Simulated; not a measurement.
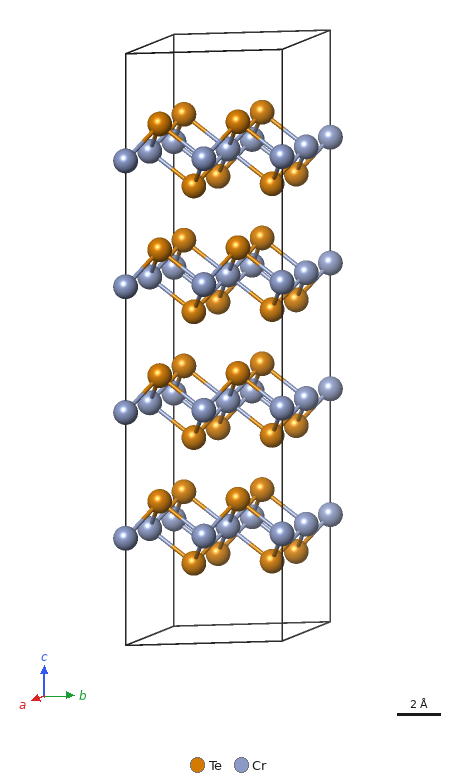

Fig. 1: The starting structure (ball-and-stick view of the 2 × 2 repeat of the cell, with the vacuum cut short, seen slightly off an axis).

# CrTe$_{2}$: geometry relaxation (part 1 of 3)

CrTe$_{2}$ (slab, 12 atoms in the cell), computed with DFT PBE+D3(BJ), scalar-relativistic, plane waves, PAW, spin-polarised.

The structure derives from a Materials Project entry.

Input
```yaml
crystal:
  lattice:
    - [3.7484022946, 0.0, 0.0]
    - [-1.8742011473, 3.2462116107, 0.0]
    - [0.0, 0.0, 67.8249978445]
  atoms:
    - { symbol: Te, position: [0.3333333333, 0.6666666667, 0.3458348722], spin: -0.12 }
    - { symbol: Cr, position: [0.0, 0.0, 0.3687630916], spin: 2.9 }
    - { symbol: Te, position: [0.6666666667, 0.3333333333, 0.3916913111], spin: -0.13 }
    - { symbol: Te, position: [0.3333333333, 0.6666666667, 0.4333261444], spin: -0.14 }
    - { symbol: Cr, position: [0.0, 0.0, 0.4562543639], spin: 2.85 }
    - { symbol: Te, position: [0.6666666667, 0.3333333333, 0.4791825833], spin: -0.15 }
    - { symbol: Te, position: [0.3333333333, 0.6666666667, 0.5208174167], spin: -0.15 }
    - { symbol: Cr, position: [0.0, 0.0, 0.5437456361], spin: 2.85 }
    - { symbol: Te, position: [0.6666666667, 0.3333333333, 0.5666738556], spin: -0.14 }
    - { symbol: Te, position: [0.3333333333, 0.6666666667, 0.6083086889], spin: -0.13 }
    - { symbol: Cr, position: [0.0, 0.0, 0.6312369084], spin: 2.9 }
    - { symbol: Te, position: [0.6666666667, 0.3333333333, 0.6541651278], spin: -0.12 }
  periodic: [true, true, false]
basis:
  ecutwfc: 420
kpoints:
  mp_grid: { grid: [12, 12, 1] }
hamiltonian:
  xc: pbe
  dispersion: d3bj
scf:
  occupations: { method: gaussian, width: 0.1 }
output:
  forces: true
  stress: true
  eigenvalues: true
  populations: true
  write_density: true
  write_potential: true
  elf: true
  volumetric_format: npy
magnetization:
  spin_polarized: true
relax:
  adjacent_minimum: "off"
  f_tol: 0.005
  max_steps: 80
  cell: { stress_2d_tol: 0.02 }
```

Hardware: 8 threads of AMD EPYC (Zen 5), 32 GiB of memory available, shared host.

Launched with:
```bash
dft run input.yaml --threads 8 --pin off --max-ram 22528MiB --backend cpu --events-out ev --progress --plain --runs-dir out
```

What the program printed
```
Engine: dft, x86_64-unknown-linux-gnu
Pseudopotentials: kind: paw
Pseudopotential: Te, paw, valence charge 16, recommended cutoff 420 eV (normal), Te.paw
Pseudopotential: Cr, paw, valence charge 14, recommended cutoff 420 eV (normal), Cr.paw
Functional definition: PBE
  parameter kappa = 0.804
  parameter beta = 0.06672455060314922
  exchange = pbe_x(kappa = kappa, mu = beta*pi^2/3)
  correlation = pbe_c(beta = beta)
Crystal: 12 atoms, lattice volume = 825.302 Å³
Basis set: ecut = 420 eV, 16187 PW (Γ), exchange–correlation on 54×54×960 points (8 copies of the dense FFT grid, shifted against one another)
Bands: 118, of which v1, the nominal top of the filled ones, is band 92 counted from 1 (91 counted from 0)
Symmetry: 12 space group operations
Space group: P-3m1 (ITA 164), of the structure as read, at distance tolerance 9.4e-5 Å
Magnetic group: BNS 164.85 (UNI 1315), of the structure as read, at distance tolerance 9.4e-5 Å
k-points: 19 of 144
Non-local potential: Te, projectors of the file, l = 0: 2, l = 1: 2, l = 2: 2, l = 3: 2
Non-local potential: Cr, projectors of the file, l = 0: 3, l = 1: 2, l = 2: 3, l = 3: 1
PAW form: soft (Blöchl's): semilocal exchange-correlation on the pseudo side does not see the compensation charge
PAW one-centre angular grid: Te, 590 points (default); XC on 64 Gauss nodes
PAW one-centre angular grid: Cr, 590 points (default); XC on 64 Gauss nodes
Initial density: superposition of atomic densities (neutral atoms: chi_scale 0, normalization atom)
Starting moments: Σ|m| = 12.58 μB on 12 of 12 sites
Initial wavefunctions: pseudopotential atomic-orbital guess
Functional: x = pbe(κ = 0.804, μ = 0.2195149727645171), c = pbe(β = 0.06672455060314922)
SCF iter   1: F=—  HF=-69360.584476 eV  |F-HF|=—  |Δ(HF+E_count)|=         —  Δρ=2.31e-2 (↑2.31e-2 ↓1.77e-2)  dr2=1.32e1  dr2_m=3.26e-1  M=9.220 μB ∫|m|=11.549 μB  β_m=0.30  ethr=3.10e-3  ⟨swp⟩=14.8  Hψ=27954  notcnv=0  defer=59
Mixer restart at iter 1: flushing history
preconditioner: auto → LDOS  [metal: Δε(μ)=0.009 eV  Ē_g=7.939 eV  σ=0.100 eV  W_gap=0.05  n_scr=158 (ndim 8)  ℏωp=11.0 eV  f_vac=0.635  D(μ)=7.54/eV (n_scr^D=26)]
spin=Collinear: LDOS preconditioning applied to the charge; magnetization (m = ρ↑ − ρ↓) channel mixes plain (no charge-response kernel on spin).
SCF iter   2: F=—  HF=-69358.443473 eV  |F-HF|=—  |Δ(HF+E_count)|=    2.14e0  Δρ=1.15e-2 (↑9.50e-3 ↓1.15e-2)  dr2=3.22e0  dr2_m=1.87e-1  M=9.406 μB ∫|m|=11.900 μB  β_m=0.42  ethr=3.10e-3  ⟨swp⟩=3.6  Hψ=9284  notcnv=0  defer=574
SCF iter   3: F=—  HF=-69358.418959 eV  |F-HF|=—  |Δ(HF+E_count)|=   2.45e-2  Δρ=5.06e-3 (↑4.20e-3 ↓5.06e-3)  dr2=1.53e-1  dr2_m=1.26e-1  M=9.559 μB ∫|m|=12.310 μB  β_m=0.63  ethr=1.75e-3  ⟨swp⟩=3.0  Hψ=6774  notcnv=0  defer=574
SCF iter   4: F=—  HF=-69358.574971 eV  |F-HF|=—  |Δ(HF+E_count)|=         —  Δρ=2.87e-3 (↑2.87e-3 ↓2.38e-3)  dr2=2.50e-2  dr2_m=4.90e-2  M=9.710 μB ∫|m|=12.949 μB  β_m=0.63  ethr=8.33e-5  ⟨swp⟩=3.2  Hψ=10188  notcnv=0  defer=573
SCF iter   5: F=—  HF=-69358.566698 eV  |F-HF|=—  |Δ(HF+E_count)|=   8.27e-3  Δρ=1.21e-3 (↑1.21e-3 ↓6.53e-4)  dr2=4.20e-3  dr2_m=6.25e-3  M=9.719 μB ∫|m|=13.024 μB  β_m=0.79  ethr=1.36e-5  ⟨swp⟩=3.0  Hψ=8721  notcnv=0  defer=573
SCF iter   6: F=—  HF=-69358.565407 eV  |F-HF|=—  |Δ(HF+E_count)|=   1.29e-3  Δρ=3.22e-4 (↑3.22e-4 ↓1.77e-4)  dr2=2.25e-3  dr2_m=1.42e-4  M=9.705 μB ∫|m|=13.042 μB  β_m=0.63  ethr=2.28e-6  ⟨swp⟩=3.1  Hψ=8667  notcnv=0  defer=573
SCF iter   7: F=—  HF=-69358.564680 eV  |F-HF|=—  |Δ(HF+E_count)|=   7.27e-4  Δρ=4.42e-5 (↑2.96e-5 ↓4.42e-5)  dr2=2.37e-5  dr2_m=4.59e-6  M=9.706 μB ∫|m|=13.044 μB  β_m=0.73  ethr=1.22e-6  ⟨swp⟩=3.0  Hψ=8427  notcnv=0  defer=573
SCF iter   8: F=—  HF=-69358.564694 eV  |F-HF|=—  |Δ(HF+E_count)|=   1.44e-5  Δρ=2.18e-5 (↑2.18e-5 ↓1.48e-5)  dr2=6.46e-6  dr2_m=1.77e-6  M=9.706 μB ∫|m|=13.049 μB  β_m=0.69  ethr=1.29e-8  ⟨swp⟩=3.9  Hψ=10078  notcnv=0  defer=573
SCF iter   9: F=—  HF=-69358.564695 eV  |F-HF|=—  |Δ(HF+E_count)|=   1.13e-6  Δρ=6.00e-6 (↑6.00e-6 ↓4.72e-6)  dr2=9.52e-8  dr2_m=2.01e-7  M=9.706 μB ∫|m|=13.051 μB  β_m=0.79  ethr=3.51e-9  ⟨swp⟩=2.9  Hψ=8431  notcnv=0  defer=573
SCF iter  10: F=—  HF=-69358.564696 eV  |F-HF|=—  |Δ(HF+E_count)|=   1.49e-7  Δρ=1.50e-6 (↑1.50e-6 ↓1.31e-6)  dr2=5.49e-8  dr2_m=5.72e-9  M=9.706 μB ∫|m|=13.051 μB  β_m=0.76  ethr=5.18e-11  ⟨swp⟩=3.8  Hψ=10190  notcnv=0  defer=573
SCF iter  11: F=-69358.564696 eV  HF=-69358.564696 eV  |F-HF|=5.24e-9  |Δ(HF+E_count)|=   1.51e-8  Δρ=7.96e-7 (↑7.96e-7 ↓2.54e-7)  dr2=8.73e-9  dr2_m=1.22e-9  M=9.706 μB ∫|m|=13.052 μB  ethr=2.98e-11  ⟨swp⟩=26.6  Hψ=47354  notcnv=0
SCF 1 converged in 11 iterations: F = -69358.564696 eV  dr2 = 8.73e-9
  greatest PAW one-centre occupation: 1.000 electrons in one spin orbital (limit 2), on the Cr atom at site 10 (counted from 0), in its partial waves of l = 0
relax step   1: F+E_penalty+E_count = -69358.56469566 eV  Δ(F+E_penalty+E_count) = +0.000e0 eV  max|allowed force component| = 2.522e-1 eV/Å  Δτ_max = 0.0000 Å  P = -0.227 N/m  Ω = 825.302 Å³  fix = [c, alpha, beta]  reactions: c -0.000 N/m  (11 SCF iters, dr2 threshold 1.00e-7 eV, accepted)
Crystal: 12 atoms, lattice volume = 811.000 Å³
Basis set: ecut = 420 eV, 15959 PW (Γ), exchange–correlation on 54×54×960 points (8 copies of the dense FFT grid, shifted against one another)
Initial density: handed on by an earlier stage of this run
Starting moments: Σ|m| = 12.58 μB on 12 of 12 sites; this step starts from the density that it was given
Initial wavefunctions: those handed on with the density
iter 1 solved again at ethr=5.12e-5 eV; its pass at ethr=3.10e-3 eV (dr2=9.43e-2 eV) is discarded
SCF iter   1: F=—  HF=-69358.375664 eV  |F-HF|=—  |Δ(HF+E_count)|=         —  Δρ=4.57e-3 (↑4.57e-3 ↓2.99e-3)  dr2=9.41e-2  dr2_m=8.38e-2  M=9.658 μB ∫|m|=13.018 μB  β_m=0.30  ethr=5.12e-5  ⟨swp⟩=4.2  Hψ=26971  notcnv=0  defer=8
preconditioner: auto → LDOS  [metal: Δε(μ)=0.008 eV  Ē_g=7.759 eV  σ=0.100 eV  W_gap=0.05  n_scr=160 (ndim 8)  ℏωp=11.1 eV  f_vac=0.637  D(μ)=6.04/eV (n_scr^D=24)]
spin=Collinear: LDOS preconditioning applied to the charge; magnetization (m = ρ↑ − ρ↓) channel mixes plain (no charge-response kernel on spin).
SCF iter   2: F=—  HF=-69358.408995 eV  |F-HF|=—  |Δ(HF+E_count)|=   3.33e-2  Δρ=3.11e-3 (↑3.11e-3 ↓2.22e-3)  dr2=3.10e-2  dr2_m=4.37e-2  M=9.668 μB ∫|m|=13.038 μB  β_m=0.56  ethr=5.12e-5  ⟨swp⟩=2.0  Hψ=6195  notcnv=0  defer=3
SCF iter   3: F=—  HF=-69358.457978 eV  |F-HF|=—  |Δ(HF+E_count)|=   4.90e-2  Δρ=5.80e-4 (↑5.80e-4 ↓4.87e-4)  dr2=1.08e-3  dr2_m=1.78e-3  M=9.673 μB ∫|m|=13.051 μB  β_m=0.62  ethr=1.68e-5  ⟨swp⟩=3.0  Hψ=9681  notcnv=0  defer=5
SCF iter   4: F=—  HF=-69358.460467 eV  |F-HF|=—  |Δ(HF+E_count)|=   2.49e-3  Δρ=1.58e-4 (↑1.58e-4 ↓7.93e-5)  dr2=2.69e-4  dr2_m=5.49e-5  M=9.679 μB ∫|m|=13.064 μB  β_m=0.56  ethr=5.88e-7  ⟨swp⟩=3.6  Hψ=9665  notcnv=0  defer=9
SCF iter   5: F=—  HF=-69358.460446 eV  |F-HF|=—  |Δ(HF+E_count)|=   2.14e-5  Δρ=3.54e-5 (↑3.54e-5 ↓3.18e-5)  dr2=5.81e-6  dr2_m=6.99e-6  M=9.677 μB ∫|m|=13.059 μB  β_m=0.70  ethr=1.46e-7  ⟨swp⟩=3.1  Hψ=9343  notcnv=0  defer=8
SCF iter   6: F=—  HF=-69358.460467 eV  |F-HF|=—  |Δ(HF+E_count)|=   2.18e-5  Δρ=9.63e-6 (↑9.63e-6 ↓9.50e-6)  dr2=1.23e-6  dr2_m=4.06e-7  M=9.677 μB ∫|m|=13.059 μB  β_m=0.73  ethr=3.16e-9  ⟨swp⟩=4.0  Hψ=10939  notcnv=0  defer=9
SCF iter   7: F=—  HF=-69358.460469 eV  |F-HF|=—  |Δ(HF+E_count)|=   1.28e-6  Δρ=5.62e-6 (↑5.62e-6 ↓3.43e-6)  dr2=1.97e-7  dr2_m=1.23e-7  M=9.677 μB ∫|m|=13.058 μB  β_m=0.75  ethr=6.70e-10  ⟨swp⟩=3.0  Hψ=9235  notcnv=0  defer=9
SCF iter   8: F=-69358.460469 eV  HF=-69358.460469 eV  |F-HF|=7.09e-8  |Δ(HF+E_count)|=   1.35e-7  Δρ=2.72e-6 (↑2.72e-6 ↓9.81e-7)  dr2=1.00e-7  dr2_m=1.42e-8  M=9.677 μB ∫|m|=13.058 μB  ethr=1.07e-10  ⟨swp⟩=20.8  Hψ=46531  notcnv=0
SCF 2 converged in 8 iterations: F = -69358.460469 eV  dr2 = 1.00e-7
  greatest PAW one-centre occupation: 1.000 electrons in one spin orbital (limit 2), on the Cr atom at site 7 (counted from 0), in its partial waves of l = 0
relax step   2: F+E_penalty+E_count = -69358.46046880 eV  Δ(F+E_penalty+E_count) = +1.042e-1 eV  max|allowed force component| = 6.492e-1 eV/Å  Δτ_max = 0.1369 Å  P = -0.056 N/m  Ω = 811.000 Å³  energy of the carried Pulay correction = +1.143e-3 eV  fix = [c, alpha, beta]  (8 SCF iters, dr2 threshold 1.20e-6 eV, rejected (line search))
[... from here on the SCF iterations and repeated set-up lines of each step are left out, up to the last step ...]
SCF 3 converged in 14 iterations: F = -69358.581027 eV  dr2 = 1.04e-12
relax step   3: F+E_penalty+E_count = -69358.58102709 eV  Δ(F+E_penalty+E_count) = -1.633e-2 eV  max|allowed force component| = 6.031e-2 eV/Å  Δτ_max = 0.0383 Å  P = -0.445 N/m  Ω = 820.108 Å³  energy of the carried Pulay correction = +4.129e-4 eV  fix = [c, alpha, beta]  reactions: c -0.000 N/m  (14 SCF iters, accepted)
SCF 4 converged in 9 iterations: F = -69358.583272 eV  dr2 = 1.35e-9
relax step   4: F+E_penalty+E_count = -69358.58327180 eV  Δ(F+E_penalty+E_count) = -2.245e-3 eV  max|allowed force component| = 5.092e-2 eV/Å  Δτ_max = 0.0340 Å  P = -0.464 N/m  Ω = 818.320 Å³  energy of the carried Pulay correction = +5.557e-4 eV  fix = [c, alpha, beta]  reactions: c -0.000 N/m  (9 SCF iters, dr2 threshold 2.27e-7 eV, accepted)
SCF 5 converged in 9 iterations: F = -69358.584717 eV  dr2 = 7.06e-9
relax step   5: F+E_penalty+E_count = -69358.58471672 eV  Δ(F+E_penalty+E_count) = -1.445e-3 eV  max|allowed force component| = 4.006e-2 eV/Å  Δτ_max = 0.0392 Å  P = -0.356 N/m  Ω = 816.197 Å³  energy of the carried Pulay correction = +7.256e-4 eV  fix = [c, alpha, beta]  reactions: c -0.000 N/m  (9 SCF iters, dr2 threshold 1.62e-7 eV, accepted)
SCF 6 converged in 8 iterations: F = -69358.585452 eV  dr2 = 6.12e-9
relax step   6: F+E_penalty+E_count = -69358.58545182 eV  Δ(F+E_penalty+E_count) = -7.351e-4 eV  max|allowed force component| = 2.510e-2 eV/Å  Δτ_max = 0.0115 Å  P = +0.228 N/m  Ω = 813.454 Å³  energy of the carried Pulay correction = +9.457e-4 eV  fix = [c, alpha, beta]  reactions: c +0.000 N/m  (8 SCF iters, dr2 threshold 1.00e-7 eV, accepted)
SCF 7 converged in 7 iterations: F = -69358.585690 eV  dr2 = 5.62e-9
relax step   7: F+E_penalty+E_count = -69358.58568979 eV  Δ(F+E_penalty+E_count) = -2.380e-4 eV  max|allowed force component| = 2.487e-3 eV/Å  Δτ_max = 0.0131 Å  P = -0.004 N/m  Ω = 813.702 Å³  energy of the carried Pulay correction = +9.258e-4 eV  fix = [c, alpha, beta]  reactions: c -0.000 N/m  (7 SCF iters, dr2 threshold 3.94e-8 eV, accepted)
SCF 8 converged in 12 iterations: F = -69358.585711 eV  dr2 = 2.44e-14
relax step   8: F+E_penalty+E_count = -69358.58571076 eV  Δ(F+E_penalty+E_count) = -2.097e-5 eV  max|allowed force component| = 9.090e-3 eV/Å  Δτ_max = 0.0078 Å  P = +0.006 N/m  Ω = 813.360 Å³  energy of the carried Pulay correction = +9.533e-4 eV  fix = [c, alpha, beta]  (12 SCF iters, rejected (line search))
SCF 9 converged in 11 iterations: F = -69358.585718 eV  dr2 = 1.75e-13
relax step   9: F+E_penalty+E_count = -69358.58571768 eV  Δ(F+E_penalty+E_count) = -2.789e-5 eV  max|allowed force component| = 2.105e-3 eV/Å  Δτ_max = 0.0038 Å  P = -0.002 N/m  Ω = 813.495 Å³  energy of the carried Pulay correction = +9.424e-4 eV  fix = [c, alpha, beta]  reactions: c -0.000 N/m  (11 SCF iters, accepted)
Basis set: ecut = 420 eV, 15995 PW (Γ), exchange–correlation on 50×50×960 points (8 copies of the dense FFT grid, shifted against one another)
Initial wavefunctions: pseudopotential atomic-orbital guess (no wavefunctions were taken with the density)
iter 1 solved again at ethr=5.92e-7 eV; its pass at ethr=3.10e-3 eV (dr2=1.09e-3 eV) is discarded
SCF iter   1: F=—  HF=-69358.584687 eV  |F-HF|=—  |Δ(HF+E_count)|=         —  Δρ=5.31e-6 (↑4.63e-6 ↓5.31e-6)  dr2=1.63e-7  dr2_m=3.38e-8  M=9.635 μB ∫|m|=13.055 μB  β_m=0.65  ethr=5.92e-7  ⟨swp⟩=6.2  Hψ=44816  notcnv=0
eigensolver tolerance schedule: the retry pair's looser diagonalisation over-reported the residual by 6679.18 of it (diagonalisation noise at an unbounded share of the residual, at the tolerance the schedule requests for it); recorded, not acted on — ethr = c·dr2/N_el stays at c = 1.0e-1
spin=Collinear: LDOS preconditioning applied to the charge; magnetization (m = ρ↑ − ρ↓) channel mixes plain (no charge-response kernel on spin).
SCF iter   2: F=—  HF=-69358.584810 eV  |F-HF|=—  |Δ(HF+E_count)|=   1.23e-4  Δρ=1.99e-6 (↑1.68e-6 ↓1.99e-6)  dr2=6.35e-8  dr2_m=2.87e-9  M=9.635 μB ∫|m|=13.055 μB  β_m=0.51  ethr=8.86e-11  ⟨swp⟩=5.5  Hψ=14042  notcnv=0
SCF iter   3: F=—  HF=-69358.584810 eV  |F-HF|=—  |Δ(HF+E_count)|=   1.32e-8  Δρ=9.64e-7 (↑8.81e-7 ↓9.64e-7)  dr2=6.74e-9  dr2_m=1.15e-9  M=9.635 μB ∫|m|=13.055 μB  β_m=0.62  ethr=3.45e-11  ⟨swp⟩=3.2  Hψ=8284  notcnv=0
SCF iter   4: F=—  HF=-69358.584810 eV  |F-HF|=—  |Δ(HF+E_count)|=   1.84e-8  Δρ=1.84e-7 (↑1.84e-7 ↓1.75e-7)  dr2=7.52e-10  dr2_m=4.22e-11  M=9.635 μB ∫|m|=13.055 μB  β_m=0.57  ethr=3.66e-12  ⟨swp⟩=3.0  Hψ=9677  notcnv=0
SCF iter   5: F=—  HF=-69358.584810 eV  |F-HF|=—  |Δ(HF+E_count)|=   2.17e-9  Δρ=8.27e-8 (↑8.27e-8 ↓5.57e-8)  dr2=5.71e-11  dr2_m=2.47e-11  M=9.635 μB ∫|m|=13.055 μB  β_m=0.78  ethr=1.00e-12  ⟨swp⟩=3.1  Hψ=8669  notcnv=0
SCF iter   6: F=—  HF=-69358.584810 eV  |F-HF|=—  |Δ(HF+E_count)|=   1.48e-9  Δρ=2.62e-8 (↑2.62e-8 ↓1.79e-8)  dr2=1.14e-11  dr2_m=4.43e-13  M=9.635 μB ∫|m|=13.055 μB  β_m=0.67  ethr=1.00e-12  ⟨swp⟩=1.7  Hψ=4926  notcnv=0
SCF iter   7: F=—  HF=-69358.584810 eV  |F-HF|=—  |Δ(HF+E_count)|=   1.78e-9  Δρ=8.72e-9 (↑8.72e-9 ↓8.62e-9)  dr2=1.85e-12  dr2_m=6.10e-14  M=9.635 μB ∫|m|=13.055 μB  β_m=0.64  ethr=1.00e-12  ⟨swp⟩=1.5  Hψ=4872  notcnv=0
SCF iter   8: F=-69358.584810 eV  HF=-69358.584810 eV  |F-HF|=2.08e-9  |Δ(HF+E_count)|=   1.11e-9  Δρ=5.02e-9 (↑4.04e-9 ↓5.02e-9)  dr2=8.60e-13  dr2_m=1.33e-14  M=9.635 μB ∫|m|=13.055 μB  ethr=1.00e-12  ⟨swp⟩=16.3  Hψ=27702  notcnv=0
SCF 10 converged in 8 iterations: F = -69358.584810 eV  dr2 = 8.60e-13
relax step  10: F+E_penalty+E_count = -69358.58480996 eV  Δ(F+E_penalty+E_count) = +9.077e-4 eV  max|allowed force component| = 2.086e-3 eV/Å  Δτ_max = 0.0000 Å  P = -0.004 N/m  Ω = 813.495 Å³  fix = [c, alpha, beta]  reactions: c -0.000 N/m  stress off target by 4.42e-3 N/m on what of the cell is left free  SCF on the basis re-selected at this cell (its energy is not comparable with the rows above)  (8 SCF iters)
```

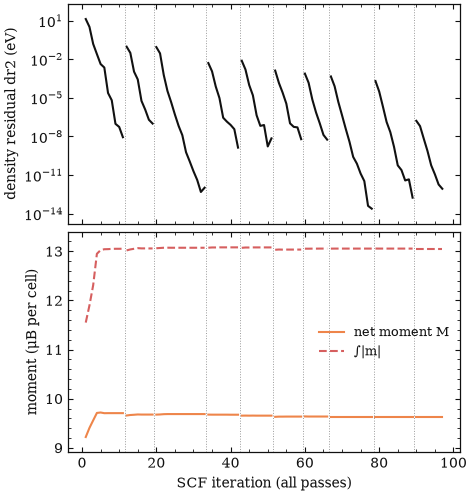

Fig. 2: Convergence of the self-consistent field: density residual dr2 and magnetic moment against the SCF iteration. The dotted lines part the SCF passes of the relaxation: geometry steps, rejected trials and re-solves on a re-selected basis. The 10 passes take 7 to 14 iterations each, 97 in all. The net moment goes from 9.2 to 9.6 μB per cell.

Timing: the PBE+D3(BJ) cell relaxation behind this (12 atoms in its input) took 3.3 min (wall time) on 8 threads of AMD EPYC 9R45 (Zen 5). The machine was shared, so the time is rough. The program was a development build.
